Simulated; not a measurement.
# Fe2Si: single-point calculation

- system: Fe2Si (P-3m1, 6 atoms in the cell)
- method: DFT PBE, scalar-relativistic, plane waves, PAW, spin-polarised

The structure derives from an entry of the Crystallography Open Database. Figures and captions count atoms from 1; the log counts them from 0 in places.

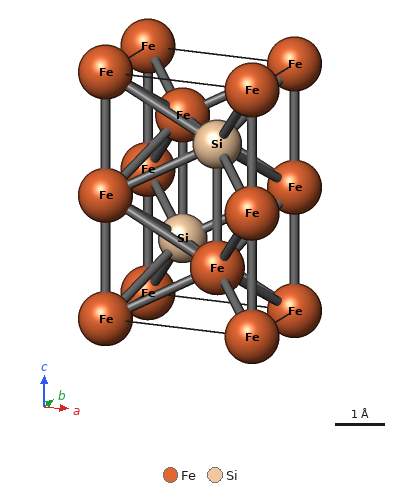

*The input geometry (ball-and-stick view of the cell of the calculation, seen slightly off an axis). An atom can appear more than once, as a periodic image.*

### The input
```yaml
crystal:
  lattice:
    - [4.0519976052, 0.0, 0.0]
    - [-2.0259988025, 3.5091328622, 0.0]
    - [0.0, 0.0, 5.0849996769]
  atoms:
    - { symbol: Fe, position: [0.0, 0.0, 0.0], spin: 2.5 }
    - { symbol: Fe, position: [0.0, 0.0, 0.5], spin: 2.5 }
    - { symbol: Fe, position: [0.3333333333, 0.6666666667, 0.78], spin: -2.5 }
    - { symbol: Fe, position: [0.6666666667, 0.3333333333, 0.22], spin: -2.5 }
    - { symbol: Si, position: [0.3333333333, 0.6666666667, 0.28] }
    - { symbol: Si, position: [0.6666666667, 0.3333333333, 0.72] }
basis:
  ecutwfc: 420
  ecutrho_ratio: 4
kpoints:
  mp_grid: { grid: [6, 6, 6] }
hamiltonian:
  xc: pbe
scf:
  occupations: { method: gaussian, width: 0.05 }
output:
  forces: true
  stress: true
  eigenvalues: true
  populations: true
magnetization:
  spin_polarized: true
```

Command:
```bash
dft run input.yaml --threads 4 --pin off --max-ram 8192MiB --backend cpu --events-out ev --progress --plain --runs-dir out
```

### The program's output
```
Engine: dft, aarch64-unknown-linux-gnu
Pseudopotentials: kind: paw
Pseudopotential: Fe, paw, valence charge 16, recommended cutoff 420 eV (normal), Fe.paw
Pseudopotential: Si, paw, valence charge 4, recommended cutoff 420 eV (normal), Si.paw
Functional definition: PBE
  parameter kappa = 0.804
  parameter beta = 0.06672455060314922
  exchange = pbe_x(kappa = kappa, mu = beta*pi^2/3)
  correlation = pbe_c(beta = beta)
Crystal: 6 atoms, lattice volume = 72.304 Å³
Basis set: ecut = 420 eV, 1397 PW (Γ), exchange–correlation on 60×60×72 points (8 copies of the dense FFT grid, shifted against one another)
Bands: 50, of which v1, the nominal top of the filled ones, is band 36 counted from 1 (35 counted from 0)
Symmetry: 12 space group operations
Space group: P-3m1 (ITA 164), of the structure as read, at distance tolerance 4.2e-5 Å
Magnetic group: BNS 164.85 (UNI 1315), of the structure as read, at distance tolerance 4.2e-5 Å
k-points: 34 of 216
Non-local potential: Fe, projectors of the file, l = 0: 3, l = 1: 2, l = 2: 3, l = 3: 1
Non-local potential: Si, projectors of the file, l = 0: 2, l = 1: 2, l = 2: 2
PAW form: soft (Blöchl's): semilocal exchange-correlation on the pseudo side does not see the compensation charge
PAW one-centre angular grid: Fe, 590 points (default); XC on 64 Gauss nodes
PAW one-centre angular grid: Si, 110 points (default); XC on 64 Gauss nodes
Initial density: superposition of atomic densities (chi_scale 0.1, normalization cell)
Starting moments: Σ|m| = 10 μB on 4 of 6 sites
Starting magnetic order: compensated ferrimagnet; no operation exchanges its spin sublattices
Initial wavefunctions: pseudopotential atomic-orbital guess
Functional: x = pbe(κ = 0.804, μ = 0.2195149727645171), c = pbe(β = 0.06672455060314922)
SCF iter   1: F=—  HF=-19193.942795 eV  |F-HF|=—  |Δ(HF+E_count)|=         —  Δρ=1.32e-1 (↑8.40e-2 ↓1.32e-1)  dr2=4.52e0  dr2_m=6.56e0  M=2.584 μB ∫|m|=6.412 μB  β_m=0.30  ethr=3.10e-3  ⟨swp⟩=5.5  Hψ=11969  notcnv=0  defer=16
Mixer restart at iter 1: flushing history
preconditioner: auto → Kerker (q_TF=auto, 2.726 Å⁻¹)  [metal: Δε(μ)=0.006 eV  Ē_g=6.979 eV  σ=0.050 eV  W_gap=0.07  n_scr=22 (ndim 8)  ℏωp=27.6 eV  f_vac=0.000  D(μ)=6.94/eV (n_scr^D=96)]
spin=Collinear: Kerker preconditioning applied to the charge; magnetization (m = ρ↑ − ρ↓) channel mixes plain (no charge-response kernel on spin).
SCF iter   2: F=—  HF=-19191.982693 eV  |F-HF|=—  |Δ(HF+E_count)|=    1.96e0  Δρ=7.40e-2 (↑6.81e-2 ↓7.40e-2)  dr2=4.98e-1  dr2_m=3.20e0  M=2.800 μB ∫|m|=6.660 μB  β_m=0.50  ethr=3.10e-3  ⟨swp⟩=2.3  Hψ=5325  notcnv=0  defer=453
SCF iter   3: F=—  HF=-19194.498270 eV  |F-HF|=—  |Δ(HF+E_count)|=    2.52e0  Δρ=6.14e-2 (↑5.49e-2 ↓6.14e-2)  dr2=2.25e-1  dr2_m=2.18e0  M=3.875 μB ∫|m|=5.771 μB  β_m=0.53  ethr=6.92e-4  ⟨swp⟩=3.0  Hψ=6193  notcnv=0  defer=453
SCF iter   4: F=—  HF=-19195.050329 eV  |F-HF|=—  |Δ(HF+E_count)|=   5.52e-1  Δρ=4.79e-2 (↑4.79e-2 ↓3.69e-2)  dr2=2.07e-1  dr2_m=1.17e0  M=5.235 μB ∫|m|=5.657 μB  β_m=0.60  ethr=3.12e-4  ⟨swp⟩=3.0  Hψ=6372  notcnv=0  defer=445
SCF iter   5: F=—  HF=-19194.854013 eV  |F-HF|=—  |Δ(HF+E_count)|=         —  Δρ=3.64e-2 (↑1.12e-2 ↓3.64e-2)  dr2=8.55e-1  dr2_m=2.17e-1  M=6.381 μB ∫|m|=6.960 μB  β_m=0.88  ethr=2.87e-4  ⟨swp⟩=3.4  Hψ=6808  notcnv=0  defer=445
Mixer restart at iter 5: flushing history
SCF iter   6: F=—  HF=-19195.446299 eV  |F-HF|=—  |Δ(HF+E_count)|=   5.92e-1  Δρ=4.93e-2 (↑4.93e-2 ↓1.08e-2)  dr2=1.03e0  dr2_m=4.48e-1  M=6.905 μB ∫|m|=7.562 μB  β_m=0.77  ethr=2.87e-4  ⟨swp⟩=3.5  Hψ=7531  notcnv=0  defer=450
SCF iter   7: F=—  HF=-19195.120119 eV  |F-HF|=—  |Δ(HF+E_count)|=   3.26e-1  Δρ=2.19e-2 (↑5.15e-3 ↓2.19e-2)  dr2=3.56e-1  dr2_m=7.22e-2  M=6.834 μB ∫|m|=7.480 μB  β_m=0.66  ethr=2.87e-4  ⟨swp⟩=3.3  Hψ=7208  notcnv=0  defer=443
SCF iter   8: F=—  HF=-19195.116255 eV  |F-HF|=—  |Δ(HF+E_count)|=   3.86e-3  Δρ=6.87e-3 (↑6.87e-3 ↓3.47e-3)  dr2=3.60e-2  dr2_m=6.17e-3  M=7.025 μB ∫|m|=7.722 μB  β_m=0.65  ethr=2.87e-4  ⟨swp⟩=3.2  Hψ=6082  notcnv=0  defer=456
SCF iter   9: F=—  HF=-19195.108816 eV  |F-HF|=—  |Δ(HF+E_count)|=   7.44e-3  Δρ=5.41e-3 (↑5.41e-3 ↓2.38e-3)  dr2=1.43e-2  dr2_m=6.75e-3  M=7.251 μB ∫|m|=7.962 μB  β_m=0.70  ethr=4.99e-5  ⟨swp⟩=2.3  Hψ=6266  notcnv=0  defer=458
SCF iter  10: F=—  HF=-19195.110014 eV  |F-HF|=—  |Δ(HF+E_count)|=   1.20e-3  Δρ=4.22e-3 (↑4.22e-3 ↓1.26e-3)  dr2=7.74e-3  dr2_m=3.76e-3  M=7.252 μB ∫|m|=7.964 μB  β_m=0.85  ethr=1.99e-5  ⟨swp⟩=1.5  Hψ=3474  notcnv=0  defer=458
SCF iter  11: F=—  HF=-19195.108526 eV  |F-HF|=—  |Δ(HF+E_count)|=   1.49e-3  Δρ=1.38e-3 (↑1.38e-3 ↓9.29e-4)  dr2=2.44e-3  dr2_m=1.15e-4  M=7.230 μB ∫|m|=7.946 μB  β_m=0.65  ethr=1.08e-5  ⟨swp⟩=2.3  Hψ=5389  notcnv=0  defer=458
SCF iter  12: F=—  HF=-19195.108274 eV  |F-HF|=—  |Δ(HF+E_count)|=   2.51e-4  Δρ=5.30e-4 (↑5.30e-4 ↓4.04e-4)  dr2=4.76e-5  dr2_m=1.29e-4  M=7.241 μB ∫|m|=7.957 μB  β_m=0.83  ethr=3.38e-6  ⟨swp⟩=2.0  Hψ=4638  notcnv=0  defer=458
SCF iter  13: F=—  HF=-19195.108272 eV  |F-HF|=—  |Δ(HF+E_count)|=   2.74e-6  Δρ=4.98e-4 (↑1.20e-4 ↓4.98e-4)  dr2=1.86e-4  dr2_m=4.12e-5  M=7.243 μB ∫|m|=7.959 μB  β_m=0.74  ethr=6.60e-8  ⟨swp⟩=2.1  Hψ=5815  notcnv=0  defer=458
SCF iter  14: F=—  HF=-19195.108268 eV  |F-HF|=—  |Δ(HF+E_count)|=   3.72e-6  Δρ=5.89e-5 (↑5.89e-5 ↓4.50e-5)  dr2=2.39e-6  dr2_m=9.45e-7  M=7.247 μB ∫|m|=7.964 μB  β_m=0.87  ethr=6.60e-8  ⟨swp⟩=2.1  Hψ=5091  notcnv=0  defer=458
SCF iter  15: F=—  HF=-19195.108263 eV  |F-HF|=—  |Δ(HF+E_count)|=   4.68e-6  Δρ=4.12e-5 (↑8.05e-6 ↓4.12e-5)  dr2=1.62e-6  dr2_m=2.36e-7  M=7.247 μB ∫|m|=7.964 μB  β_m=0.94  ethr=3.32e-9  ⟨swp⟩=2.3  Hψ=4823  notcnv=0  defer=458
SCF iter  16: F=—  HF=-19195.108263 eV  |F-HF|=—  |Δ(HF+E_count)|=   1.32e-7  Δρ=9.71e-6 (↑5.92e-6 ↓9.71e-6)  dr2=7.64e-8  dr2_m=1.56e-8  M=7.247 μB ∫|m|=7.964 μB  β_m=0.96  ethr=2.25e-9  ⟨swp⟩=2.1  Hψ=4957  notcnv=0  defer=458
SCF iter  17: F=—  HF=-19195.108264 eV  |F-HF|=—  |Δ(HF+E_count)|=   6.96e-8  Δρ=7.28e-6 (↑7.28e-6 ↓4.50e-6)  dr2=5.25e-8  dr2_m=9.43e-9  M=7.248 μB ∫|m|=7.964 μB  β_m=0.85  ethr=1.06e-10  ⟨swp⟩=2.0  Hψ=5502  notcnv=0  defer=458
SCF iter  18: F=—  HF=-19195.108264 eV  |F-HF|=—  |Δ(HF+E_count)|=   1.09e-9  Δρ=8.89e-6 (↑3.50e-6 ↓8.89e-6)  dr2=1.19e-7  dr2_m=5.49e-9  M=7.248 μB ∫|m|=7.964 μB  β_m=0.92  ethr=7.29e-11  ⟨swp⟩=2.1  Hψ=4496  notcnv=0  defer=458
SCF iter  19: F=-19195.108264 eV  HF=-19195.108264 eV  |F-HF|=5.68e-10  |Δ(HF+E_count)|=   5.80e-9  Δρ=6.24e-7 (↑2.46e-7 ↓6.24e-7)  dr2=6.38e-10  dr2_m=3.99e-11  M=7.248 μB ∫|m|=7.964 μB  ethr=7.29e-11  ⟨swp⟩=7.8  Hψ=13667  notcnv=0
SCF 1 converged in 19 iterations: F = -19195.108264 eV  dr2 = 6.38e-10
  greatest PAW one-centre occupation: 1.002 electrons in one spin orbital (limit 2), on the Fe atom at site 0 (counted from 0), in its partial waves of l = 1
```

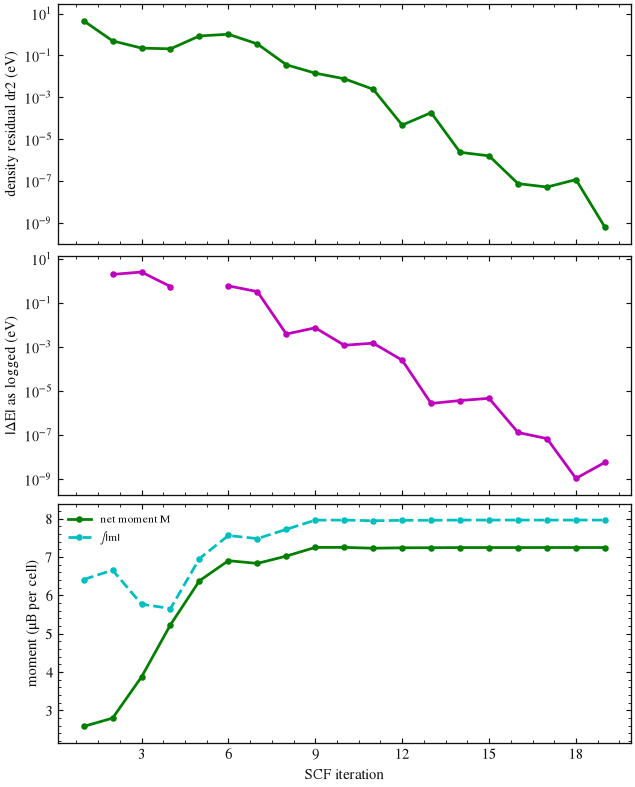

*Convergence of the self-consistent field: density residual dr2, size of the energy change and magnetic moment against the SCF iteration.*

The residual falls unevenly and jumps up by a factor of two or more 3 times on the way down. The net moment goes from 2.6 to 7.2 μB per cell.

```
WARN: the starting moments were not kept: 2 of 4 ended reversed and 2 kept their direction, counting a site from 0.1 μB. The largest reversed, site 3 (counted from 0, in the order of the report's site_moments_mub), started with -2.5 μB and closes at +1.5e0 μB in its sphere. The starting moments cancel, and the net magnetisation is 7.3e0 μB in size, over 0.1 of its absolute magnetisation of 7.9e0 μB. The SCF closed on another magnetic arrangement than the starting moments describe; that does not show which of the two is lower. To try another start: change the starting moments (crystal.atoms[].spin, magnetization.per_species, magnetization.initial_magnetization, or on a non-collinear deck that types none of these the spinor_matrix: blocks that start its atoms; where the total moment is fixed, keep their sum and leave initial_magnetization as it is; typed ones take the place of any that the run laid by itself, positive ones on a crystal's lanthanoids without a Hubbard term where scf.initial_density.shell_occupations: [] is typed); see also scf.mixing.spin_hold.
SCF converged after 19 iterations
Magnetization: 7.2476 μB (39.6238 up, 32.3762 down)
Absolute magnetization: 7.9645 μB (∫|ρ↑−ρ↓|, with the PAW one-centre terms)
Spin contamination: 0.1513 ħ² per cell (⟨S²⟩ above its minimum at these occupations)
Per-site moments (μB) at R_I (Å): [(2.5862679709135774, 1.048781183360625), (1.936043101205493, 1.048781183360625), (1.4747867230784846, 0.9731836574438835), (1.474786723078485, 0.9731836574438835), (-0.0727717233111258, 0.9731836574438835), (-0.07277172331112582, 0.9731836574438835)]
Free energy (F): -19195.108264 eV
Harris-Foulkes:  -19195.108264 eV  (|F-HF|=5.68e-10)
Internal energy: -19195.099560 eV  (E = F + TS)
E sigma→0 (E₀):  -19195.103912 eV
Entropy (-TS):   -0.008704 eV (-1.451 meV/atom)
Fermi energy:    16.110843 eV
--- Per-component energies (eV) ---
  E_band       = -935.449902
  E_kinetic    = 1490.794809
  E_local      = -10094.728806  (includes V_loc(G=0)·N_el)
  E_nonlocal   = 923.368509
  E_hartree    = 4325.333709
  E_xc         = -583.996483
  E_vxc        = -703.659126  (∫ρ·V_xc dr)
  E_paw        = -6491.420563  (= ΣΔE_a)
  E_vpaw       = -1201.897458  (= ΣTr[D̂ρ^β])
  E_aug_tail   = 0.003335  (compensation charges beyond the density's cutoff)
  E_ewald      = -8764.454070
  E_smearing   = -0.008704  (= −TS)
  E_closure    = 0.000000  (closes the sum)
  Σ components = -19195.108264   (vs F -19195.108264, Δ=0.00e0)
--- Forces (eV/Å), atoms counted from 1 ---
  atom   1  Fe     0.00000000     0.00000000     0.00000000
  atom   2  Fe     0.00000000    -0.00000000     0.00000000
  atom   3  Fe    -0.00000000     0.00000000     0.49973062
  atom   4  Fe     0.00000000     0.00000000    -0.49973062
  atom   5  Si     0.00000000    -0.00000000     0.15463710
  atom   6  Si    -0.00000000     0.00000000    -0.15463710
  max |Σ_I F_I| component: 1.11e-16 eV/Å
--- Stress (GPa, compression-positive) ---
       -9.924016       0.000000       0.000000
        0.000000      -9.924016      -0.000000
        0.000000       0.000000     -15.385474
  P = ⅓ Tr σ = -11.7445 GPa (-117.445 kbar)
--- Band table (eV; the first three rows and the last of 68) ---
  k-point 0 ↑: bands = ["-72.6787", "-71.9050", "-71.4461", "-71.4453", "-38.7785", "-38.7785", "-38.6289", "-37.9943", "-37.9943", "-37.9011", "-37.5346", "-37.5346", "-37.5297", "-37.5244", "-37.5244", "-37.5161", "4.3235", "8.3622", "10.1971", "11.0169", "11.0169", "12.1812", "12.3414", "12.3414", "12.6258", "12.6258", "12.6719", "12.6719", "14.2805", "14.2805", "14.5317", "14.5317", "14.6394", "14.7731", "14.7731", "15.3210", "15.5529", "15.5529", "16.2365", "18.3202", "19.0126", "19.0126", "19.0343", "19.0343", "19.5542", "20.4572", "20.4572", "21.0921", "24.3743", "24.3743"]
  k-point 1 ↑: bands = ["-72.6787", "-71.9051", "-71.4461", "-71.4453", "-38.7785", "-38.7785", "-38.6256", "-37.9944", "-37.9944", "-37.9046", "-37.5341", "-37.5341", "-37.5291", "-37.5249", "-37.5249", "-37.5169", "4.4803", "7.7613", "10.6677", "11.0633", "11.0633", "12.0879", "12.0879", "12.2624", "12.6456", "12.6456", "12.8467", "12.8467", "14.3040", "14.3040", "14.5135", "14.5404", "14.5404", "14.8243", "14.8243", "15.1654", "15.5127", "15.5127", "16.7102", "18.1875", "19.0385", "19.0385", "19.1817", "19.1817", "19.3322", "20.2714", "20.2714", "21.5422", "23.1191", "23.1191"]
  k-point 2 ↑: bands = ["-72.6786", "-71.9051", "-71.4462", "-71.4453", "-38.7784", "-38.7784", "-38.6190", "-37.9945", "-37.9945", "-37.9115", "-37.5328", "-37.5328", "-37.5274", "-37.5262", "-37.5262", "-37.5187", "4.9338", "6.7413", "11.2009", "11.2009", "11.3693", "11.7355", "11.7355", "12.4017", "12.6859", "12.6859", "12.9784", "12.9784", "14.2815", "14.3868", "14.3868", "14.5645", "14.5645", "14.7801", "14.9190", "14.9190", "15.4154", "15.4154", "17.5443", "18.2961", "19.1699", "19.1699", "19.2340", "19.5283", "19.5283", "19.9227", "19.9227", "21.8249", "21.8249", "22.0008"]
  k-point 33 ↓: bands = ["-69.7378", "-69.7378", "-69.6780", "-69.6662", "-35.9260", "-35.9260", "-35.8970", "-35.8871", "-35.8466", "-35.8466", "-35.7924", "-35.7924", "-35.7528", "-35.7448", "-35.7408", "-35.7408", "7.6586", "7.6586", "10.2469", "10.2469", "10.7514", "11.3136", "13.4789", "13.4789", "14.4661", "14.4904", "14.7027", "14.7027", "15.1339", "15.1339", "15.2042", "15.7883", "16.2143", "16.2143", "16.7666", "16.7776", "16.7776", "16.8435", "16.8435", "17.1279", "17.8015", "17.8015", "22.0434", "22.0434", "22.5730", "22.5730", "23.9765", "24.5361", "24.6138", "24.6447"]
--- Löwdin populations: 6 sites ---
  site symbol       q [e]    m [muB]
     0     Fe     15.4449     2.6226
     1     Fe     15.5660     1.9747
     2     Fe     15.7045     1.5331
     3     Fe     15.7045     1.5331
     4     Si      4.3888    -0.1610
     5     Si      4.3888    -0.1610
  spilling = 0.011146 (of n_electrons = 72.000000)
```

### File populations.tsv
```
# site	symbol	l	j	q_up	q_dn
# orbitals = lowdin
# n_electrons = 72.000000
# spilling = 0.011146
0	Fe	0_3S	-	0.991470	0.992063
0	Fe	0_4S	-	0.329318	0.330962
0	Fe	1_3P	-	2.998286	2.998002
0	Fe	2_3D	-	4.714673	2.090115
1	Fe	0_3S	-	0.990345	0.990879
1	Fe	0_4S	-	0.293894	0.298901
1	Fe	1_3P	-	2.997889	2.997925
1	Fe	2_3D	-	4.488221	2.507921
2	Fe	0_3S	-	0.987348	0.987935
2	Fe	0_4S	-	0.299867	0.285895
2	Fe	1_3P	-	2.996126	2.996196
2	Fe	2_3D	-	4.335471	2.815670
3	Fe	0_3S	-	0.987348	0.987935
3	Fe	0_4S	-	0.299867	0.285895
3	Fe	1_3P	-	2.996126	2.996196
3	Fe	2_3D	-	4.335471	2.815670
4	Si	0_3S	-	0.671307	0.680035
4	Si	1_3P	-	1.442612	1.594845
5	Si	0_3S	-	0.671307	0.680035
5	Si	1_3P	-	1.442612	1.594845
```

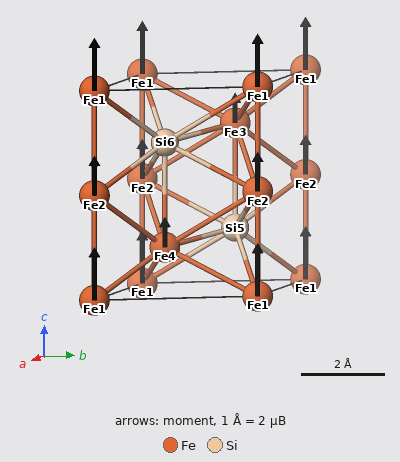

*Magnetic moments of the sites as black arrows (ball-and-stick view of the cell of the calculation, seen slightly off an axis; atoms are numbered from 1 in the order of the input); small moments hardly show. The run is collinear, so the axis drawn is arbitrary.*

Site moments: Fe1 (2.59 μB); Fe2 (1.94 μB); Fe3, Fe4 (1.47 μB); Si5, Si6 (−0.07 μB). They are counted near the atoms and needn't add up to the moment of the cell.

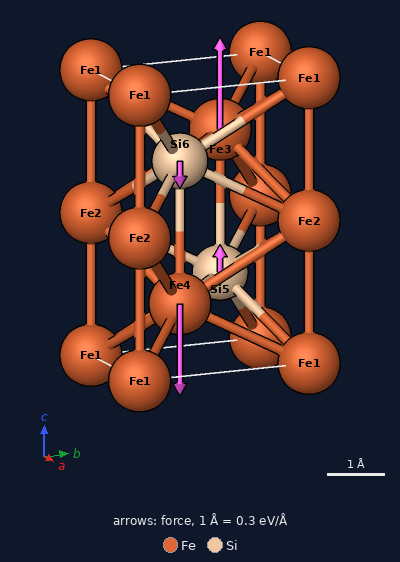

*Forces on the atoms as pink arrows (ball-and-stick view of the cell of the calculation, seen slightly off an axis; atoms are numbered from 1 in the order of the input).*

The largest act on Fe3, Fe4 (0.50 eV/Å); Si5, Si6 (0.15 eV/Å). The geometry is not a stationary point of this energy.

### Summary

| quantity | value |
| --- | --- |
| outcome | converged |
| space group (tolerance 0.01 Å) | P-3m1 (164) |
| electrons treated | 72 |
| free energy | −19195.1083 eV |
| Fermi energy | 16.111 eV |
| gap on the k-point mesh | none (metallic) |
| net moment of the cell | 7.25 μB |
| integrated absolute moment | 7.96 μB |
| pressure | −11.74 GPa |
| largest force (length of the vector) | 0.500 eV/Å |
| hardware | 4 threads of Arm Neoverse V2, 24 GiB of memory available, shared host |
| wall time | 10 s (CPU time 37 s) |
| peak memory | 0.59 GiB |

### Remarks

The program warns: some starting moments were not kept. The cell is under a tension of 11.7 GPa at this level, so it is not at its equilibrium volume.
